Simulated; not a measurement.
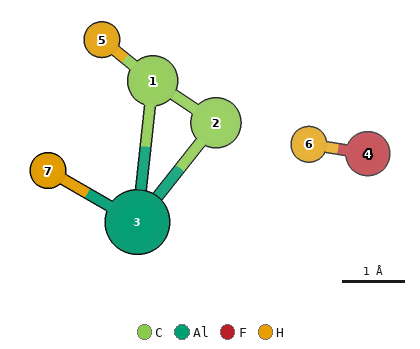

Figure 1. The input geometry (ball-and-stick view, seen at a tilt; atoms are numbered from 1 in the order of the input). Sticks mark near contacts.

## Single-point calculation, with input and output: C2H3AlF (charge −1)

C2H3AlF, charge −1, computed with RKS wB97M-V/def2-TZVPPD.

The geometry comes from this level: PBE0-D4/def2-TZVPD.

### The input
```yaml
crystal:
  periodic: [false, false, false]
  atoms:
    - {symbol: C, position_ang: [0.478106, 0.734166, 0.601447]}
    - {symbol: C, position_ang: [-0.527295, 0.928908, -0.104368]}
    - {symbol: Al, position_ang: [0.241720, -0.805416, -1.164181]}
    - {symbol: F, position_ang: [-2.720152, 2.084547, -0.905530]}
    - {symbol: H, position_ang: [1.309246, 0.651797, 1.264271]}
    - {symbol: H, position_ang: [-1.877871, 1.610381, -0.628422]}
    - {symbol: H, position_ang: [1.638187, -1.157418, -0.266101]}
basis:
  gaussian: {orbitals: "def2-TZVPPD.json"}
total_charge: -1
hamiltonian: {xc: {name: wB97M-V}}
```

Hardware: 2 threads of Arm Neoverse V2, 23 GiB of memory available, shared host.

Launched with:
```bash
dft run in.yaml --threads 2 --pin off --events-out ev --progress --plain --max-ram 4352MiB
```

### Log
```
Functional definition: wB97M-V
  name "wB97M-V"
  cite "Mardirossian & Head-Gordon, J. Chem. Phys. 144, 214110 (2016) doi:10.1063/1.4952647"
  cite "Becke, J. Chem. Phys. 107, 8554 (1997) doi:10.1063/1.475007"
  cite "Vydrov & Van Voorhis, J. Chem. Phys. 133, 244103 (2010) doi:10.1063/1.3521275"
  # Of w^i u^j: cxij and so on, Table III.
  parameter omega = 0.3/bohr
  parameter cx = 0.15
  parameter cx01 = 1.007
  parameter cx10 = 0.259
  parameter css00 = 0.443
  parameter css04 = -1.437
  parameter css10 = -4.535
  parameter css20 = -3.390
  parameter css43 = 4.278
  parameter cos00 = 1.000
  parameter cos10 = 1.358
  parameter cos20 = 2.924
  parameter cos21 = -8.812
  parameter cos60 = -1.390
  parameter cos61 = 9.142
  parameter b = 6.0
  parameter c = 0.01
  gx(w, u) = 1 - cx + cx01*u + cx10*w
  gss(w, u) = css00 + css04*u^4 + css10*w + css20*w^2 + css43*w^4*u^3
  gos(w, u) = cos00 + cos10*w + (cos20 + cos21*u)*w^2 + (cos60 + cos61*u)*w^6
  exchange = spin_sum(e_x_unif_sr(omega)*gx(b97_w, b97_u_x)) + cx*exact_x_sr(omega) + exact_x_lr(omega)
  correlation = spin_sum(e_c_pw_mod_same_spin*gss(b97_w, b97_u_same))
      + integral(e_c_pw_mod_opposite_spin*gos(b97_w_opposite, b97_u_opposite)) + vv10(b, c)
1023 factors; their error is unknown
305 factors; integrals over basis functions are off by at most 3.0e-5 eV
mean field evaluation 1: about -11434.0217 eV, gradient 2.3e1 eV
mean field evaluation 2: about -11434.8123 eV, gradient 1.6e1 eV
mean field evaluation 4: about -11435.3833 eV, gradient 1.6e0 eV
mean field evaluation 8: about -11435.3961 eV, gradient 9.2e-2 eV
mean field evaluation 16: about -11435.4079 eV, gradient 7.8e-5 eV
mean field -11435.40791180 eV, -420.2434895609 hartree, gradient 7.8e-5 eV, S^2 0.000000; 0 other end points of the search recorded, 0 dependent functions left out
reference -11435.40797587 eV, -420.2434919154 hartree; 19, 19 occupied and 194, 194 virtual orbitals, 1023 factors
Total energy: -11435.40797587 eV, -420.2434919154 hartree
```

### Results in brief

| quantity | value |
| --- | --- |
| outcome | converged |
| total energy | −11435.4080 eV |
| SCF solution under orbital rotations | stable |
| wall time | 11 s (CPU time 20 s) |
| peak memory | 0.58 GiB |
